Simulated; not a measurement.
System: SnSe2, space group P-3m1.

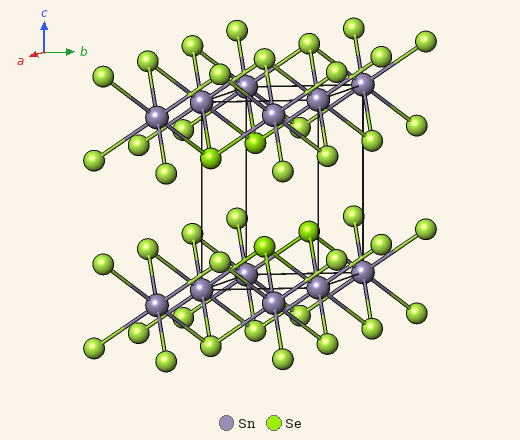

The structure (tin purple, selenium green). 2×1×1 cells are drawn. Some periodic images of atoms are drawn too.

```
Sn Se
1.0
     3.81100    0.00000    0.00000
    -1.90550    3.30042    0.00000
     0.00000    0.00000    6.13600
Sn Se
1 2
Direct
  0.00000 0.00000 0.00000
  0.66667 0.33333 0.75100
  0.33333 0.66667 0.24900
```

Method: DFT, PBE, plane-wave PAW, default files, scalar-relativistic, independent-particle optical response without local fields. Settings: response mesh 12×12×5, line width 0.2 eV, cutoff 420 eV, fixed occupations. Excitons and phonon-assisted transitions are missing, and so are local fields; PBE gaps are as a rule too small, which pulls the onset down and ε∞ up.

Q: What does the calculation give for the Im ε against photon energy?

Light drives vertical transitions, so the absorption sets in only above the least direct gap, 1.10 eV, apart from the broadening. The most distinct maxima of the Im ε (E ∥ x or y) lie at 3.90 and 8.45 eV, the highest at 3.9 eV. It passes 3 % of its top at 1.25 eV.

The Im ε has structure finer than the step of the table below, so its rows give means over 2 eV, whole bins alone (the curve runs from 0 to 22 eV). Peaks (eV: height): E ∥ x or y 3.9: 18.0, 8.4: 5.23; E ∥ z 1.9: 10.0, 5.1: 17.1, 8.4: 5.72.

The Im ε by photon energy; means over each step:

```
photon energy (eV)  E ∥ x or y  E ∥ z
                 2        4.34   6.11
                 4        15.5   6.87
                 6        8.81   12.3
                 8        3.71   4.37
                10        2.26   2.76
                12        1.13   1.17
                14       0.760  0.605
                16       0.371  0.368
                18       0.266  0.275
                20       0.183  0.183
```

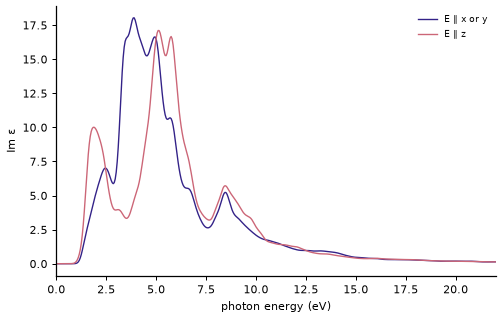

Im ε against photon energy.

Wall times in the study that this comes from, which may hold more runs than are used here (SnSe2, 3 atoms, k-mesh 7×7×4), all on 4 threads of Intel Xeon Platinum 8488C (Sapphire Rapids), shared host:

| run | level | cutoff | dense mesh | wall time |
| --- | --- | --- | --- | --- |
| SCF and bands | PBE | 420 eV | – | 1.2 s |
| SCF and optical response | PBE | 420 eV | 12×12×5 | 34 s |
| dielectric response | PBE | 420 eV | – | 72 s |
| SCF and optical response | PBE | 420 eV | 10×10×5 | 5.2 s |
| SCF and optical response | PBE | 1170.1 eV | 12×12×5 | 63 s |
| SCF and optical response | PBE, LAPW | 303.9 eV | 12×12×5 | 22 s |

[Logs are printed without paths, hosts, clocks, repeated set-up lines and the standing remarks that a program may print on its own settings, such as how far it seeks lower states.]

[Hosts, paths, dates, database ids (printed as entryN), source tags and the programs' standing remarks are cut or masked in the printed files.]
